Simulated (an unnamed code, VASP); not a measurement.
## Cross-check of CdS (Greenockite) between VASP and the unnamed code

One calculation is typed for both programs; each brings its own data sets and cutoff. How far apart do they land?

Main program and level: unnamed code; plane waves, with VASP 6.6.1 beside it; single point at PBEsol.

The database entry behind the starting cell differs from later determinations by our own check (about 0.35 % long), so it need not match the best structure at ambient conditions.

### 1. Starting point

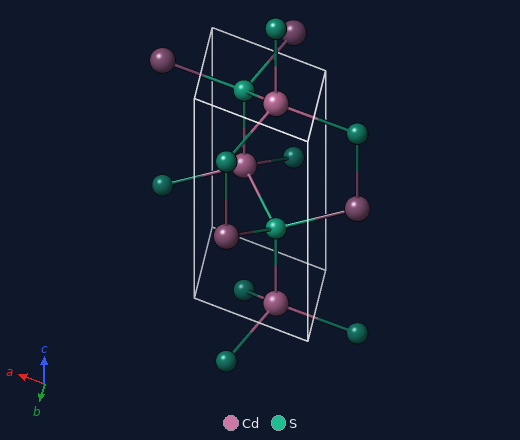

Start, viewed from a free direction; cadmium pink, sulfur teal. Some periodic images of atoms are drawn too.

### 2. The unnamed code: single point, PBEsol

The unnamed code runs on its default PAW (the set named soft_2) files.

A single point gives forces, pressure and levels at one fixed geometry, so differences don't come from the geometry; what else differs is listed under the comparison.

File input.yaml:

```yaml
crystal:
  lattice:
    - [4.15, 0.0, 0.0]
    - [-2.075, 3.5940054257, 0.0]
    - [0.0, 0.0, 6.737]
  atoms:
    - { symbol: Cd, position: [0.6666666667, 0.3333333333, 0.5] }
    - { symbol: Cd, position: [0.3333333333, 0.6666666667, 0.0] }
    - { symbol: S, position: [0.6666666667, 0.3333333333, 0.875] }
    - { symbol: S, position: [0.3333333333, 0.6666666667, 0.375] }
hamiltonian:
  xc: pbesol
  pseudopotentials: { kind: paw }
kpoints:
  mp_grid: { grid: [6, 6, 4] }
scf:
  occupations: { method: gaussian, width: 0.05 }
  n_extra_bands: 5
output:
  forces: true
  stress: true
  eigenvalues: true
  write_density: true
  write_potential: true
  elf: true
  volumetric_format: npy
```

Launch:

```bash
> dft run input.yaml --threads 2 --pin off --max-ram 4608MiB --backend cpu --events-out ev --progress --plain --runs-dir out
```

Numbers of over 12 decimals in the logs are rounded to 6 here.

The log of the run:

```text
scf.n_extra_bands = 5 over 26 filled bands (N_el = 52.0): the run solves 31 bands
Engine: dft, aarch64-unknown-linux-gnu
Pseudopotentials: kind: paw
Pseudopotential: Cd, paw, valence charge 20, recommended cutoff 420 eV (normal), Cd.paw
Pseudopotential: S, paw, valence charge 6, recommended cutoff 420 eV (normal), S.paw
Functional definition: PBEsol
  exchange = pbesol_x
  correlation = pbesol_c
Crystal: 4 atoms, lattice volume = 100.483 Å³
Basis set: ecut = 420 eV, 1973 PW (Γ), exchange–correlation on 60×60×96 points (8 copies of the dense FFT grid, shifted against one another)
Bands: 31, of which v1, the nominal top of the filled ones, is band 26 counted from 1 (25 counted from 0)
Symmetry: 12 space group operations
Space group: P63mc (ITA 186), of the structure as read, at distance tolerance 4.6e-5 Å
k-points: 21 of 144 (time reversal used)
Non-local potential: Cd, projectors of the file, l = 0: 3, l = 1: 2, l = 2: 2, l = 3: 1
Non-local potential: S, projectors of the file, l = 0: 2, l = 1: 2, l = 2: 2
PAW form: soft (Blöchl's): semilocal exchange-correlation on the pseudo side does not see the compensation charge
PAW frozen core: Cd, regenerated for the run's functional, and the local potential with it (the file was generated under x = pbe(κ = 0.804, μ = 0.219515), c = pbe(β = 0.066725))
PAW frozen core: S, regenerated for the run's functional, and the local potential with it (the file was generated under x = pbe(κ = 0.804, μ = 0.219515), c = pbe(β = 0.066725))
PAW one-centre angular grid: Cd, 590 points (default); XC on 64 Gauss nodes
PAW one-centre angular grid: S, 110 points (default); XC on 64 Gauss nodes
Initial density: superposition of atomic densities (neutral atoms: chi_scale 0, normalization atom), corrected by the library's trained network
Initial wavefunctions: pseudopotential atomic-orbital guess
Functional: x = pbesol(κ = 0.804, μ = 0.123457), c = pbesol(β = 0.046)
SCF iter   1: F=—  HF=-18140.454644 eV  |F-HF|=—  |Δ(HF+E_count)|=         —  Δρ=5.17e-3  dr2=3.64e-2  ethr=1.77e-3  ⟨swp⟩=6.0  Hψ=2573  notcnv=0
preconditioner: auto → Resta (q_TF=auto, 2.445 Å⁻¹)  ε∞=5.0  [insulator: Δε(μ)=0.987 eV  Ē_g=11.133 eV  σ=0.050 eV  W_gap=1.00  n_scr=22 (ndim 8)  ℏωp=22.2 eV  f_vac=0.131  D(μ)=0.00/eV (n_scr^D=0)  ε∞_Penn≈5.0]
SCF iter   2: F=—  HF=-18140.445824 eV  |F-HF|=—  |Δ(HF+E_count)|=   8.82e-3  Δρ=1.98e-3  dr2=6.34e-3  ethr=7.00e-5  ⟨swp⟩=2.4  Hψ=1207  notcnv=0
SCF iter   3: F=—  HF=-18140.444209 eV  |F-HF|=—  |Δ(HF+E_count)|=   1.62e-3  Δρ=4.69e-4  dr2=2.66e-4  ethr=1.22e-5  ⟨swp⟩=2.0  Hψ=976  notcnv=0  defer=1
SCF iter   4: F=—  HF=-18140.444273 eV  |F-HF|=—  |Δ(HF+E_count)|=   6.44e-5  Δρ=2.05e-4  dr2=6.05e-5  ethr=5.11e-7  ⟨swp⟩=2.8  Hψ=1028  notcnv=0  defer=2
SCF iter   5: F=—  HF=-18140.444342 eV  |F-HF|=—  |Δ(HF+E_count)|=   6.91e-5  Δρ=5.17e-5  dr2=3.81e-6  ethr=1.16e-7  ⟨swp⟩=2.6  Hψ=1086  notcnv=0  defer=2
SCF iter   6: F=—  HF=-18140.444350 eV  |F-HF|=—  |Δ(HF+E_count)|=   8.00e-6  Δρ=1.39e-5  dr2=2.86e-7  ethr=7.32e-9  ⟨swp⟩=2.0  Hψ=1008  notcnv=0  defer=2
SCF iter   7: F=-18140.444351 eV  HF=-18140.444351 eV  |F-HF|=3.76e-8  |Δ(HF+E_count)|=   7.03e-7  Δρ=3.19e-6  dr2=1.49e-8  ethr=1.92e-10  ⟨swp⟩=12.4  Hψ=4636  notcnv=0
SCF 1 converged in 7 iterations: F = -18140.444351 eV  dr2 = 1.49e-8
  greatest PAW one-centre occupation: 1.000 electrons in one spin orbital (limit 2), on the Cd atom at site 1 (counted from 0), in its partial waves of l = 0
SCF converged after 7 iterations
Free energy (F): -18140.444351 eV
Harris-Foulkes:  -18140.444351 eV  (|F-HF|=3.76e-8)
Internal energy: -18140.444351 eV  (E = F + TS)
E sigma→0 (E₀):  -18140.444351 eV
Fermi energy:    7.155491 eV
--- Per-component energies (eV) ---
  E_band       = -1025.266108
  E_kinetic    = 1221.893103
  E_local      = -8073.191429  (includes V_loc(G=0)·N_el)
  E_nonlocal   = 130.915462
  E_hartree    = 3700.207690
  E_xc         = -542.106030
  E_vxc        = -615.422905  (∫ρ·V_xc dr)
  E_paw        = -9196.578769  (= ΣΔE_a)
  E_vpaw       = -1089.876216  (= ΣTr[D̂ρ^β])
  E_aug_tail   = 0.000029  (compensation charges beyond the density's cutoff)
  E_ewald      = -5382.392226
  E_core_change = 0.807818  (= ΣΔE_core)
  E_smearing   = -0.000000  (= −TS)
  E_closure    = 0.000000  (closes the sum)
  Σ components = -18140.444351   (vs F -18140.444351, Δ=0.00e0)
--- Forces (eV/Å), atoms counted from 1 ---
  atom   1  Cd     0.00000000    -0.00000000    -0.06453235
  atom   2  Cd     0.00000000     0.00000000    -0.06453235
  atom   3  S     -0.00000000    -0.00000000     0.06454612
  atom   4  S      0.00000000     0.00000000     0.06454612
  max |Σ_I F_I| component: 2.75e-5 eV/Å
--- Stress (GPa, compression-positive) ---
       -1.160208       0.000000      -0.000000
       -0.000000      -1.160208       0.000000
       -0.000000      -0.000000      -0.604524
  P = ⅓ Tr σ = -0.9750 GPa (-9.750 kbar)
--- Band table (eV; the first three rows and the last of 21) ---
  k-point 0: bands = [... 22 lower, 5.8589, 6.5824, 6.6271, 6.6271, 7.6823, 9.2908, 12.9820, 12.9820, ... 1 higher]
  k-point 1: bands = [... 22 lower, 5.9648, 5.9648, 6.5073, 6.5073, 8.5978, 9.3652, 12.8090, 13.0515, ... 1 higher]
  k-point 2: bands = [... 22 lower, 6.2291, 6.2291, 6.2291, 6.2291, 9.3516, 9.3516, 12.6696, 12.6696, ... 1 higher]
  k-point 20: bands = [... 22 lower, 4.2024, 4.2024, 5.5080, 5.5080, 10.9051, 10.9051, 12.5761, 12.5761, ... 1 higher]
```

It took 4.2 s on 2 threads of Arm Neoverse V2, shared host; peak memory 0.34 GiB; 7.7 s of CPU time.

In the SCF lines HF is the Harris–Foulkes energy and dr2 the Hartree energy of the density residual, in eV; the loop may stop once dr2 is under the threshold and the program's other checks hold. Hψ counts applications of the Hamiltonian.

The run ends at a pressure of -0.97 GPa, with forces up to 0.065 eV/Å.

### 3. VASP: single point, PBEsol

The same cell, functional, mesh and smearing now go to VASP, with its own data sets and cutoff.

Lines of VASP's logs that name or quote its potential files are left out.

File INCAR:

```
SYSTEM = CdS
PREC = Accurate
ENCUT = 400
EDIFF = 1E-05
NELM = 100
ISMEAR = 0
SIGMA = 0.05
LREAL = .FALSE.
ALGO = Normal
GGA = PS
NBANDS = 24
LORBIT = 11
LWAVE = .FALSE.
LCHARG = .FALSE.
KPAR = 4
```

File POSCAR:

```
CdS
1.0
    4.1500000000      0.0000000000      0.0000000000
   -2.0750000000      3.5940054257      0.0000000000
    0.0000000000      0.0000000000      6.7370000000
Cd S
2 2
Direct
    0.6666666667      0.3333333333      0.5000000000
    0.3333333333      0.6666666667      0.0000000000
    0.6666666667      0.3333333333      0.8750000000
    0.3333333333      0.6666666667      0.3750000000
```

File KPOINTS:

```
Automatic mesh
0
Gamma
6 6 4
0 0 0
```

The projector-augmented-wave data sets are Cd and S (PBE family, release 64).

Launch:

```bash
> mpirun -np 4 vasp_std
```

The log of the run:

```text
[banner, memory and clock lines left out]
running    4 mpi-ranks, on    1 nodes
 distrk:  each k-point on    1 cores,    4 groups
 distr:  one band on    1 cores,    1 groups

 POSCAR found type information on POSCAR CdS
 POSCAR found :  2 types and       4 ions
|                                                                             |
|               ----> ADVICE to this user running VASP <----                  |
|                                                                             |
|     You enforced a specific xc type in the INCAR file but a different       |
|     [... a line on the potential file left out ...]
|     I HOPE YOU KNOW WHAT YOU ARE DOING!                                     |
|                                                                             |

 LDA part: xc-table for (Slater+PW92), standard interpolation
 POSCAR, INCAR and KPOINTS ok, starting setup
 FFT: planning ... GRIDC
 FFT: planning ... GRID_SOFT
 FFT: planning ... GRID
 WAVECAR not read
 entering main loop
       N       E                     dE             d eps       ncg     rms          rms(c)
DAV:   1     0.209228620652E+03    0.20923E+03   -0.15309E+04  1008   0.112E+03
DAV:   2    -0.443576783385E+01   -0.21366E+03   -0.20798E+03  1160   0.307E+02
DAV:   3    -0.145338872591E+02   -0.10098E+02   -0.10070E+02  1232   0.690E+01
DAV:   4    -0.146248342750E+02   -0.90947E-01   -0.90919E-01  1240   0.641E+00
DAV:   5    -0.146264491318E+02   -0.16149E-02   -0.16148E-02  1248   0.807E-01    0.107E+01
DAV:   6    -0.136546219728E+02    0.97183E+00   -0.21051E+00  1360   0.161E+01    0.850E+00
DAV:   7    -0.136336222191E+02    0.21000E-01   -0.70657E-01  1144   0.473E+00    0.379E+00
DAV:   8    -0.136267617436E+02    0.68605E-02   -0.10317E-01  1224   0.333E+00    0.496E-01
DAV:   9    -0.136248149834E+02    0.19468E-02   -0.18522E-02  1280   0.173E+00    0.142E-01
DAV:  10    -0.136248217453E+02   -0.67619E-05   -0.13022E-03  1240   0.382E-01    0.911E-02
DAV:  11    -0.136248462756E+02   -0.24530E-04   -0.10491E-04  1272   0.659E-02    0.894E-02
DAV:  12    -0.136248865935E+02   -0.40318E-04   -0.55043E-05  1184   0.473E-02    0.459E-02
DAV:  13    -0.136249126623E+02   -0.26069E-04   -0.38002E-05   904   0.458E-02    0.320E-02
DAV:  14    -0.136249118545E+02    0.80784E-06   -0.25575E-06   800   0.191E-02
   1 F= -.13624912E+02 E0= -.13624912E+02  d E =-.177121E-12
```

Parts of OUTCAR (step 3):

```text
ion  position               nearest neighbor table
   1  0.667  0.333  0.500-   3 2.53   4 2.54   4 2.54   4 2.54
   2  0.333  0.667  0.000-   4 2.53   3 2.54   3 2.54   3 2.54
   3  0.667  0.333  0.875-   1 2.53   2 2.54   2 2.54   2 2.54
   4  0.333  0.667  0.375-   2 2.53   1 2.54   1 2.54   1 2.54

  LATTYP: Found a hexagonal cell.
 ALAT       =     4.1500000000
 C/A-ratio  =     1.6233734940

 Subroutine GETGRP returns: Found 12 space group operations
 (whereof  6 operations were pure point group operations)

The static configuration has the point symmetry C_3v.
 The point group associated with its full space group is C_6v.

 Found     21 irreducible k-points:

   k-points           NKPTS =     21   k-points in BZ     NKDIM =     21   number of bands    NBANDS=     24

   dimension x,y,z NGX =    28 NGY =   28 NGZ =   48
   dimension x,y,z NGXF=    56 NGYF=   56 NGZF=   96

   ENCUT  =  400.0 eV  29.40 Ry    5.42 a.u.   6.77  6.77 10.99*2*pi/ulx,y,z

   NELECT =      36.0000    total number of electrons

 k-points in reciprocal lattice and weights: Automatic mesh
   0.00000000  0.00000000  0.00000000       0.007
   0.16666667 -0.00000000  0.00000000       0.042
   0.33333333  0.00000000  0.00000000       0.042
   0.50000000 -0.00000000  0.00000000       0.021
   0.16666667  0.16666667  0.00000000       0.042
   0.33333333  0.16666667  0.00000000       0.083
   0.33333333  0.33333333  0.00000000       0.014
   0.00000000  0.00000000  0.25000000       0.014
   0.16666667 -0.00000000  0.25000000       0.083
[...]
0.33333333  0.16666667  0.50000000       0.083
   0.33333333  0.33333333  0.50000000       0.014

 average (electrostatic) potential at core
       1 -39.2574       2 -39.2574       3 -89.3719       4 -89.3719

 E-fermi :   1.3380

 k-point     1 :       0.0000    0.0000    0.0000
  band No.  band energies     occupation
    ...
     14       0.3351      2.00000
     15       0.3351      2.00000
     16       1.0621      2.00000
     17       1.1061      2.00000
     18       1.1061      2.00000
     19       2.1621      0.00000
     20       3.7696      0.00000
     21       7.4758      0.00000
     22       7.4758      0.00000
     23       7.8109      0.00000
    ...

 k-point     2 :       0.1667   -0.0000    0.0000
  band No.  band energies     occupation
    ...
     14      -0.6432      2.00000
     15      -0.1234      2.00000
     16       0.0187      2.00000
     17       0.8565      2.00000
     18       0.9212      2.00000
     19       3.3378      0.00000
     20       4.6449      0.00000
     21       6.7470      0.00000
     22       7.8184      0.00000
     23       7.8370      0.00000
    ...

 k-point     3 :       0.3333    0.0000    0.0000
  band No.  band energies     occupation
    ...
     14      -1.8786      2.00000
     15      -1.4451      2.00000
     16      -0.5282      2.00000
     17       0.2687      2.00000
     18       0.5490      2.00000
     19       4.4230      0.00000
     20       4.9862      0.00000
     21       6.3597      0.00000
     22       7.2041      0.00000
     23       8.0727      0.00000
    ...

  Total       -0.7562540     -0.7562540     -0.3918407      0.0000000     -0.0000000      0.0000000
  in kB      -12.0582675    -12.0582675     -6.2477948      0.0000000     -0.0000000      0.0000000
  external PRESSURE =     -10.1214433 kB  Pullay stress =       0.0000000 kB

  energy-cutoff  :      400.00
  volume of cell :      100.48
      direct lattice vectors                 reciprocal lattice vectors
     4.150000000  0.000000000  0.000000000     0.240963855  0.139120547  0.000000000
    -2.075000000  3.594005426  0.000000000     0.000000000  0.278241094  0.000000000
     0.000000000  0.000000000  6.737000000     0.000000000  0.000000000  0.148434021

 POSITION                                       TOTAL-FORCE (eV/Angst)
 -----------------------------------------------------------------------------------
      2.07500      1.19800      3.36850         0.000000     -0.000000     -0.066181
     -0.00000      2.39600      0.00000        -0.000000      0.000000     -0.066181
      2.07500      1.19800      5.89487        -0.000000     -0.000000      0.066181
     -0.00000      2.39600      2.52637         0.000000      0.000000      0.066181
 -----------------------------------------------------------------------------------
    total drift:                               -0.000000      0.000000     -0.000682

  FREE ENERGIE OF THE ION-ELECTRON SYSTEM (eV)
  ---------------------------------------------------
  free  energy   TOTEN  =       -13.6249118545 eV

  energy  without entropy=      -13.6249118545  energy(sigma->0) =      -13.62491185

 total charge
# of ion       s       p       d       tot
------------------------------------------
    1        0.428   0.324   9.557  10.308
    2        0.428   0.324   9.557  10.308
    3        1.318   2.369   0.000   3.687
    4        1.318   2.369   0.000   3.687
--------------------------------------------------
tot          3.492   5.385  19.114  27.991

[... 3 further parts left out ...]
```

The run ends at a pressure of -1.01 GPa, with forces up to 0.066 eV/Å.

### 4. Differences

Known differences besides the PAW data sets themselves: the data sets hold 52 valence electrons in the unnamed code (default PAW (the set named soft_2) files) and 36 in VASP; the cutoff is 420 eV in the unnamed code and 400 eV in VASP; the unnamed code makes its cores anew for this functional, VASP keeps those of its PBE data sets; VASP leaves aspherical gradient terms in its spheres out (LASPH is not set), the unnamed code keeps them. Total energies have different zeros and are not compared.

Both answers:

```tsv
quantity	unnamed code	VASP	difference
pressure (GPa)	-0.97	-1.01	+0.04
gap on the k mesh (eV)	1.055	1.056	-0.001
```

Forces (eV/Å; atoms numbered as in POSCAR):

```tsv
atom	unnamed code x, y, z	VASP x, y, z
Cd1	0.000, 0.000, -0.065	0.000, 0.000, -0.066
Cd2	0.000, 0.000, -0.065	0.000, 0.000, -0.066
S3	0.000, 0.000, 0.065	0.000, 0.000, 0.066
S4	0.000, 0.000, 0.065	0.000, 0.000, 0.066
```

The forces differ by 0.9 meV/Å r.m.s., which is 2.5 % of the r.m.s. force of 0.04 eV/Å (both taken over all components). The unnamed code's pressure holds a Pulay correction of 0.02 GPa; VASP's holds none.

### 5. What moves the difference

An all-electron run, which needs no data sets, serves as referee.

```tsv
run	r.m.s. force difference (meV/Å)
as above	0.95
The unnamed code's all-electron LAPW method	0.9
```

The further unnamed-code run took 25 s on 2 threads of Arm Neoverse V2, shared host.

### 6. Summary of results

- r.m.s. force difference (single point, PBEsol): 0.95 meV/Å

In words: The r.m.s. force difference is 0.95 meV/Å (single point, PBEsol), within the 12 meV/Å picked in this series as the mark of a large difference. For single point, PBEsol: no further run halves the r.m.s. force difference; only the unnamed code's side was varied. The all-electron run, which needs no data set, lies 0.9 meV/Å from VASP, against 0.95 for the unnamed code's PAW result. Differences of this kind measure data sets and numerical settings, not the functional's error against experiment.

[Lines on the potential files, build, host, timing and source positions are cut from VASP's logs without a mark.]

[Logs are printed without paths, hosts, clocks, repeated set-up lines and the standing remarks that a program may print on its own settings, such as how far it seeks lower states.]

[Hosts, paths, dates, database ids (printed as entryN), source tags and the programs' standing remarks are cut or masked in the printed files.]
